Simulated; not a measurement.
# Vibrational spectrum of crystalline PtSe₂

Sudovikovite (PtSe₂, space group P3̄m1, No. 164), with a = 3.744 Å and c = 4.752 Å. The plot shows phonons computed with LDA by linear response on a 3 × 3 × 2 mesh of wavevectors. The density of states beside it is slightly smoothed.

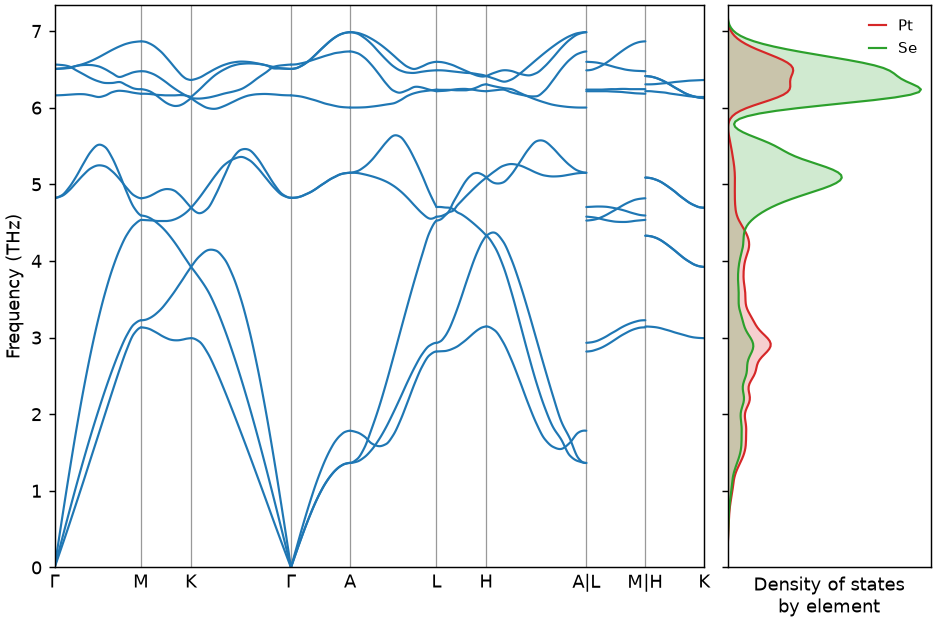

Nine branches are drawn, three for each of the three atoms of the primitive cell. On the lines shown the spectrum ends at 6.99 THz, at A. Between 5.63 and 5.99 THz there are no modes; this gap parts the lower 5 branches from the upper 4 on these lines. Along Γ–A, for example, the two lowest branches coincide: they are the transverse acoustic pair, which reaches 1.36 THz at A. With these modes the heat capacity at 300 K is 95 % of the Dulong–Petit value.

Cost of the run (DFPT phonons, LDA, PtSe2, 3 atoms, k-mesh 12×12×8, cutoff 1170.1 eV, q-mesh 3×3×2): 32 min of wall time on 4 threads of Arm Neoverse V1, shared host.
